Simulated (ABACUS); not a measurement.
**KCl: band-structure run**

System: KCl (Fm-3m, 2 atoms in the cell).
Method: Kohn-Sham DFT of a periodic cell, PBE, SPMS ONCV 1.0 PBE, no spin polarisation (ABACUS 3.10.1).

The structure derives from an entry of the Crystallography Open Database. It belongs to a series of runs on one base structure; here: bands on the converged density.

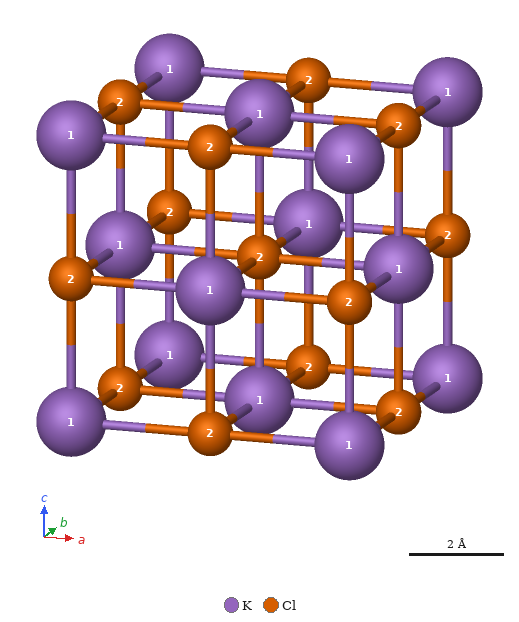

The structure as given in the input (ball-and-stick view of the cell 4 times as large as that of the calculation, set on its symmetry axes, seen slightly off an axis; atoms are numbered from 1 in the order of the input). Near neighbours in the crystal (not all of them lie inside the picture): K has 6 Cl at 3.15 Å; Cl has 6 K at 3.15 Å.

Input
```
INPUT_PARAMETERS
suffix              KCl
calculation         nscf
basis_type          lcao
pseudo_dir          ./
orbital_dir         ./
symmetry            -1
dft_functional      pbe
ecutwfc             100.0
pseudo_rcut         10
nspin               1
nbands              18
ks_solver           scalapack_gvx
smearing_method     fd
smearing_sigma      0.00367493
scf_thr             1e-07
scf_nmax            100
mixing_type         broyden
mixing_beta         0.7
init_chg            file
out_band            1
```

File STRU
```
ATOMIC_SPECIES
K 39.0983 19_K_9_2.2_2.7_pbe_n_v1.0.upf
Cl 35.4500 17_Cl_7_1.9_1.9_pbe_n_v1.0.upf

NUMERICAL_ORBITAL
K_confined-atom_10au_4s3p2d1f.orb
Cl_confined-atom_7au_3s3p2d1f.orb

LATTICE_CONSTANT
1.8897261246

LATTICE_VECTORS
0.0000000000 3.1464700000 3.1464700000
3.1464700000 0.0000000000 3.1464700000
3.1464700000 3.1464700000 0.0000000000

ATOMIC_POSITIONS
Direct

K
0.0
1
0.0000000000 0.0000000000 0.0000000000 1 1 1

Cl
0.0
1
0.5000000000 0.5000000000 0.5000000000 1 1 1
```

File KPT
```
K_POINTS
12
Line
0.00000000 0.00000000 0.00000000 10 // G
0.50000000 0.00000000 0.50000000 10 // X
0.50000000 0.25000000 0.75000000 10 // W
0.37500000 0.37500000 0.75000000 10 // K
0.00000000 0.00000000 0.00000000 10 // G
0.50000000 0.50000000 0.50000000 10 // L
0.62500000 0.25000000 0.62500000 10 // U
0.50000000 0.25000000 0.75000000 10 // W
0.50000000 0.50000000 0.50000000 10 // L
0.37500000 0.37500000 0.75000000 1 // K
0.62500000 0.25000000 0.62500000 10 // U
0.50000000 0.00000000 0.50000000 1 // X
```

Run as:
```bash
OMP_NUM_THREADS=1 mpirun -np 4 abacus > log
```

What the program printed
```
ABACUS v3.10.1

               Atomic-orbital Based Ab-initio Computation at UStc

 ------------------------------------------------------------------------------------

 READING GENERAL INFORMATION
                           global_out_dir = OUT.KCl/
                           global_in_card = INPUT
                               pseudo_dir = ./
                              orbital_dir = ./
                                    DSIZE = 4
                                    GSIZE = 1

 READING UNITCELL INFORMATION
                                    ntype = 2
                  lattice constant (Bohr) = 1.88973
              lattice constant (Angstrom) = 1

 READING ATOM TYPE 1
                               atom label = K
                      L=0, number of zeta = 4
                      L=1, number of zeta = 3
                      L=2, number of zeta = 2
                      L=3, number of zeta = 1
             number of atom for this type = 1

 READING ATOM TYPE 2
                               atom label = Cl
                      L=0, number of zeta = 3
                      L=1, number of zeta = 3
                      L=2, number of zeta = 2
                      L=3, number of zeta = 1
             number of atom for this type = 1

                        TOTAL ATOM NUMBER = 2
DIRECT COORDINATES
    atom                   x                   y                   z     mag                  vx                  vy                  vz
taud_K1            0.0000000000        0.0000000000        0.0000000000  0.0000        0.0000000000        0.0000000000        0.0000000000
taud_Cl1            0.5000000000        0.5000000000        0.5000000000  0.0000        0.0000000000        0.0000000000        0.0000000000

                          Volume (Bohr^3) = 420.434
                             Volume (A^3) = 62.3018

 Lattice vectors: (Cartesian coordinate: in unit of a_0)
                   +0            +3.14647            +3.14647
             +3.14647                  +0            +3.14647
             +3.14647            +3.14647                  +0
 Reciprocal vectors: (Cartesian coordinate: in unit of 2 pi/a_0)
            -0.158908           +0.158908           +0.158908
            +0.158908           -0.158908           +0.158908
            +0.158908           +0.158908           -0.158908
 The esolver type has been set to : ksdft_lcao

                PAO radial cut off (Bohr) = 10

 Read in pseudopotential file is 19_K_9_2.2_2.7_pbe_n_v1.0.upf
                     pseudopotential type = NC
          exchange-correlation functional = PBE
                 nonlocal core correction = 1
                        valence electrons = 9
                                     lmax = 2
                           number of zeta = 3
                     number of projectors = 6
                           L of projector = 0
                           L of projector = 0
                           L of projector = 1
                           L of projector = 1
                           L of projector = 2
                           L of projector = 2
                PAO radial cut off (Bohr) = 10

 Read in pseudopotential file is 17_Cl_7_1.9_1.9_pbe_n_v1.0.upf
                     pseudopotential type = NC
          exchange-correlation functional = PBE
                 nonlocal core correction = 1
                        valence electrons = 7
                                     lmax = 2
                           number of zeta = 2
                     number of projectors = 6
                           L of projector = 0
                           L of projector = 0
                           L of projector = 1
                           L of projector = 1
                           L of projector = 2
                           L of projector = 2
     initial pseudo atomic orbital number = 9

 SETUP THE ELECTRONS NUMBER
             electron number of element K = 9
       total electron number of element K = 9
            electron number of element Cl = 7
      total electron number of element Cl = 7
            AUTOSET number of electrons:  = 16
                           occupied bands = 8
                                   NLOCAL = 59
                                   NBANDS = 18
                                   NBANDS = 18
                                   NLOCAL = 59

%%%%%%%%%%%%%%%%%%%%%%%%%%%%%%%%%%%%%%%%%%%%%%%%%%%%%%%%%%%%%%%%%%%%%%%%%%%%%%%%%%%%%%%%%%%%%%%%%%%%%%%%%%
 Warning: the number of valence electrons in pseudopotential > 1 for K: [Ar] 4s1
 Pseudopotentials with additional electrons can yield (more) accurate outcomes, but may be less efficient.
 If you're confident that your chosen pseudopotential is appropriate, you can safely ignore this warning.
%%%%%%%%%%%%%%%%%%%%%%%%%%%%%%%%%%%%%%%%%%%%%%%%%%%%%%%%%%%%%%%%%%%%%%%%%%%%%%%%%%%%%%%%%%%%%%%%%%%%%%%%%%

 SETUP THE PLANE WAVE BASIS
 energy cutoff for charge/potential (unit:Ry) = 400
            fft grid for charge/potential = [ 54, 54, 54 ]
                        fft grid division = [ 2, 2, 2 ]
        big fft grid for charge/potential = [ 27, 27, 27 ]
                                     nbxx = 5103
                                     nrxx = 40824

 SETUP PLANE WAVES FOR CHARGE/POTENTIAL
                    number of plane waves = 56905
                         number of sticks = 1945

 PARALLEL PW FOR CHARGE/POTENTIAL
     PROC   COLUMNS(POT)             PW
        1            487          14229
        2            486          14226
        3            486          14225
        4            486          14225
 --------------- sum -------------------
        4           1945          56905
                            number of |g| = 480
                                  max |g| = 36.1606
                                  min |g| = 0.0757555

----------- Double Check Mixing Parameters Begin ------------
mixing_type: broyden
mixing_beta: 0.7
mixing_gg0: 1
mixing_gg0_min: 0.1
mixing_ndim: 8
----------- Double Check Mixing Parameters End ------------

 SETUP K-POINTS
                                    nspin = 1
                                   nkstot = 102
K-POINTS DIRECT COORDINATES
 KPOINTS    DIRECT_X    DIRECT_Y    DIRECT_Z  WEIGHT
       1  0.00000000  0.00000000  0.00000000  1.0000
       2  0.05000000  0.00000000  0.05000000  1.0000
       3  0.10000000  0.00000000  0.10000000  1.0000
       4  0.15000000  0.00000000  0.15000000  1.0000
       5  0.20000000  0.00000000  0.20000000  1.0000
       6  0.25000000  0.00000000  0.25000000  1.0000
       7  0.30000000  0.00000000  0.30000000  1.0000
       8  0.35000000  0.00000000  0.35000000  1.0000
       9  0.40000000  0.00000000  0.40000000  1.0000
      10  0.45000000  0.00000000  0.45000000  1.0000
      11  0.50000000  0.00000000  0.50000000  1.0000
      12  0.50000000  0.02500000  0.52500000  1.0000
      13  0.50000000  0.05000000  0.55000000  1.0000
      14  0.50000000  0.07500000  0.57500000  1.0000
      15  0.50000000  0.10000000  0.60000000  1.0000
      16  0.50000000  0.12500000  0.62500000  1.0000
      17  0.50000000  0.15000000  0.65000000  1.0000
      18  0.50000000  0.17500000  0.67500000  1.0000
      19  0.50000000  0.20000000  0.70000000  1.0000
      20  0.50000000  0.22500000  0.72500000  1.0000
      21  0.50000000  0.25000000  0.75000000  1.0000
      22  0.48750000  0.26250000  0.75000000  1.0000
      23  0.47500000  0.27500000  0.75000000  1.0000
      24  0.46250000  0.28750000  0.75000000  1.0000
      25  0.45000000  0.30000000  0.75000000  1.0000
      26  0.43750000  0.31250000  0.75000000  1.0000
      27  0.42500000  0.32500000  0.75000000  1.0000
      28  0.41250000  0.33750000  0.75000000  1.0000
      29  0.40000000  0.35000000  0.75000000  1.0000
      30  0.38750000  0.36250000  0.75000000  1.0000
[... 72 further k points ...]

           k-point number in this process = 102
       minimum distributed K point number = 102

[... K-POINTS CARTESIAN COORDINATES: 102 rows ...]

[... K-POINTS DIRECT COORDINATES: 102 rows ...]

 SETUP PLANE WAVES FOR WAVE FUNCTIONS
     energy cutoff for wavefunc (unit:Ry) = 100
              fft grid for wave functions = [ 54, 54, 54 ]
                    number of plane waves = 8393
                         number of sticks = 547

 PARALLEL PW FOR WAVE FUNCTIONS
     PROC   COLUMNS(POT)             PW
        1            136           2097
        2            137           2099
        3            137           2099
        4            137           2098
 --------------- sum -------------------
        4            547           8393

 SET NONLOCAL PSEUDOPOTENTIAL PROJECTORS
 SET NONLOCAL PSEUDOPOTENTIAL PROJECTORS
 max number of nonlocal projetors among all species is 6

 -------------------------------------------
 NONSELF-CONSISTENT
 -------------------------------------------

 SETUP SEARCHING RADIUS FOR PROGRAM TO SEARCH ADJACENT ATOMS
                  longest orb rcut (Bohr) = 10
   longest nonlocal projector rcut (Bohr) = 2.7
                     search radius (Bohr) = 25.4
              searching radius is (Bohr)) = 25.4
         searching radius unit is (Bohr)) = 1.89
                         PeriodicBoundary = 1
                        Radius(unit:lat0) = 13.4
                                   glayer = [ 5, 5, 5 ]
                             glayer_minus = [ 4, 4, 4 ]

Find the coordinate range of the input atom(unit:lat0).
                                  min_tau = [ -25.2, -25.2, -25.2 ]
                                  max_tau = [ 28.3, 28.3, 28.3 ]
                                BoxNumber = [ 9, 9, 9 ]

 SETUP EXTENDED REAL SPACE GRID FOR GRID INTEGRATION
                          real space grid = [ 54, 54, 54 ]
                 big cell numbers in grid = [ 27, 27, 27 ]
             meshcell numbers in big cell = [ 2, 2, 2 ]
                        extended fft grid = [ 40, 40, 40 ]
                dimension of extened grid = [ 108, 108, 108 ]
                            UnitCellTotal = 125

              Atom number in sub-FFT-grid = 2
    Local orbitals number in sub-FFT-grid = 59
                                ParaV.nnr = 63900
                                 init_chg = file
 try to read charge from file
 Read in the charge density: OUT.KCl//KCl-CHARGE-DENSITY.restart

 LCAO ALGORITHM --------------- ION=   1  ELEC=   1--------------------------------
[... levels at 102 k points of this process ...]

 Density error is 0.00000000000
----------------------------------------------------------
     Energy           Rydberg                 eV
----------------------------------------------------------
 E_KohnSham     -92.7669543385       -1262.1591651093
 E_KS(sigma->0) -92.7669543385       -1262.1591651093
 E_Harris       -92.7669543385       -1262.1591651093
 E_band         -9.5968644248        -130.5720391102
 E_one_elec     -29.2690958148       -398.2264783893
 E_Hartree      19.7312390329        268.4572794470
 E_xc           -21.5622175114       -293.3690196709
 E_Ewald        -61.6668800451       -839.0209464961
 E_entropy(-TS) 0.0000000000         0.0000000000
 E_descf        0.0000000000         0.0000000000
 E_exx          0.0000000000         0.0000000000
 E_Fermi        0.2556391868         3.4781495732
----------------------------------------------------------

 charge density convergence is achieved
 final etot is -1262.1591651 eV
 EFERMI = 3.4781495732 eV

 STATE ENERGY(eV) AND OCCUPATIONS    NSPIN == 1
 1/102 kpoint (Cartesian) = 0.0000 0.0000 0.0000 (1778 pws)
       1       -26.2872      0.0196078
       2       -11.1979      0.0196078
       3       -9.75012      0.0196078
       4       -9.75012      0.0196078
       5       -9.75012      0.0196078
       6       0.918797      0.0196078
       7       0.918797      0.0196078
       8       0.918797      0.0196078
       9        6.13355    1.69024e-25
      10        9.28391    7.31490e-53
      11        9.28391    7.31490e-53
      12        9.28391    7.31490e-53
      13        10.1427    2.54054e-60
      14        10.1427    2.54054e-60
      15        13.8992        0.00000
      16        16.9304        0.00000
      17        16.9304        0.00000
      18        16.9304        0.00000

 2/102 kpoint (Cartesian) = 0.0000 0.015891 0.0000 (1783 pws)
       1       -26.2868      0.0196078
       2       -11.2047      0.0196078
       3       -9.75146      0.0196078
       4       -9.75146      0.0196078
       5       -9.73962      0.0196078
       6       0.867698      0.0196078
       7       0.911498      0.0196078
       8       0.911498      0.0196078
       9        6.21564    3.27268e-26
      10        9.20748    3.37328e-52
      11        9.34869    2.00241e-53
      12        9.34869    2.00241e-53
      13        10.1616    1.74164e-60
      14        10.2137    6.14492e-61
      15        14.0322        0.00000
      16        16.7336        0.00000
      17        16.7336        0.00000
      18        16.9533        0.00000

 3/102 kpoint (Cartesian) = 0.0000 0.031782 0.0000 (1778 pws)
       1       -26.2858      0.0196078
       2       -11.2216      0.0196078
       3       -9.75534      0.0196078
       4       -9.75534      0.0196078
       5       -9.71335      0.0196078
       6       0.734448      0.0196078
       7       0.890898      0.0196078
       8       0.890898      0.0196078
       9        6.44257    3.49813e-28
      10        9.00487    1.94076e-50
      11        9.54012    4.35342e-55
      12        9.54012    4.35342e-55
      13        10.2175    5.68927e-61
      14        10.4184    1.02336e-62
      15        14.3989        0.00000
      16        16.2912        0.00000
      17        16.2912        0.00000
      18        16.9302        0.00000

 4/102 kpoint (Cartesian) = 0.0000 0.047672 0.0000 (1773 pws)
       1       -26.2843      0.0196078
       2       -11.2398      0.0196078
       3       -9.76142      0.0196078
       4       -9.76142      0.0196078
       5       -9.68425      0.0196078
       6       0.564966      0.0196078
       7       0.860492      0.0196078
       8       0.860492      0.0196078
       9        6.77075    4.93458e-31
      10        8.73183    4.56604e-48
      11        9.84950    8.94495e-58
      12        9.84950    8.94495e-58
      13        10.3081    9.30046e-62
      14        10.7286    2.06896e-65
      15        14.9208        0.00000
      16        15.7804        0.00000
      17        15.7804        0.00000
      18        15.8350        0.00000

 5/102 kpoint (Cartesian) = 0.0000 0.063563 0.0000 (1773 pws)
       1       -26.2824      0.0196078
       2       -11.2502      0.0196078
       3       -9.76911      0.0196078
       4       -9.76911      0.0196078
       5       -9.66710      0.0196078
       6       0.405661      0.0196078
       7       0.824968      0.0196078
       8       0.824968      0.0196078
       9        7.15802    2.13548e-34
      10        8.43864    1.60733e-45
      11        10.2622    2.32833e-61
      12        10.2622    2.32833e-61
      13        10.4282    8.41172e-63
      14        11.0869    1.59715e-68
      15        14.7929        0.00000
      16        15.2843        0.00000
      17        15.2843        0.00000
      18        15.4892        0.00000

 6/102 kpoint (Cartesian) = 0.0000 0.079454 0.0000 (1770 pws)
       1       -26.2802      0.0196078
       2       -11.2460      0.0196078
       3       -9.77767      0.0196078
       4       -9.77767      0.0196078
       5       -9.67295      0.0196078
       6       0.288102      0.0196078
       7       0.789018      0.0196078
       8       0.789018      0.0196078
       9        7.57625    4.97463e-38
      10        8.15924    4.29556e-43
      11        10.5697    4.96662e-64
      12        10.7562    1.19111e-65
      13        10.7562    1.19111e-65
      14        11.4018    2.93855e-71
      15        13.8461        0.00000
      16        14.8481        0.00000
      17        14.8481        0.00000
      18        15.9685        0.00000

[... levels at 96 further k points ...]

 --------------------------------------------
 !FINAL_ETOT_IS -1262.159165109263 eV
 --------------------------------------------

 Output bands in file: OUT.KCl/BANDS_1.dat
```

Standard output
```
ABACUS v3.10.1

               Atomic-orbital Based Ab-initio Computation at UStc

%%%%%%%%%%%%%%%%%%%%%%%%%%%%%%%%%%%%%%%%%%%%%%%%%%%%%%%%%%%%%%%%%%%%%%%%%%%%%%%%%%%%%%%%%%%%%%%%%%%%%%%%%
 Warning: the number of valence electrons in pseudopotential > 1 for K: [Ar] 4s1
 Pseudopotentials with additional electrons can yield (more) accurate outcomes, but may be less efficient.
 If you're confident that your chosen pseudopotential is appropriate, you can safely ignore this warning.
%%%%%%%%%%%%%%%%%%%%%%%%%%%%%%%%%%%%%%%%%%%%%%%%%%%%%%%%%%%%%%%%%%%%%%%%%%%%%%%%%%%%%%%%%%%%%%%%%%%%%%%%%

 UNIFORM GRID DIM        : 54 * 54 * 54
 UNIFORM GRID DIM(BIG)   : 27 * 27 * 27
 ---------------------------------------------------------
 ---------------------------------------------------------
 SPIN    KPOINTS         PROCESSORS  THREADS     NBASE
 1       102             4           4           59
 ---------------------------------------------------------
 Use Systematically Improvable Atomic bases
 ---------------------------------------------------------
 ELEMENT ORBITALS        NBASE       NATOM       XC
 K       4s3p2d1f-10au   30          1
 Cl      3s3p2d1f-7au    29          1
 ---------------------------------------------------------
 Initial plane wave basis and FFT box
 ---------------------------------------------------------
 -------------------------------------------
 NONSELF-CONSISTENT :
 -------------------------------------------
 START CHARGE      : file
 ITER       ETOT/eV          EDIFF/eV         DRHO     TIME/s
 GV1     -1.26215917e+03   0.00000000e+00   0.0000e+00   1.29
```

Summary

| quantity | value |
| --- | --- |
| outcome | converged |
| space group (tolerance 0.01 Å) | Fm-3m (225) |
| electrons treated | 16 |
| Fermi energy of the self-consistent step | 3.462 eV |
| gap on the band path | 5.21 eV |
| hardware | 4 threads of AMD EPYC (Zen 4), 16 GiB of memory available, shared host |
| wall time | 2 s (CPU time 7.8 s) |
| peak memory | 0.64 GiB |

Notes

Points of doubt noted for this run: home made orbitals.
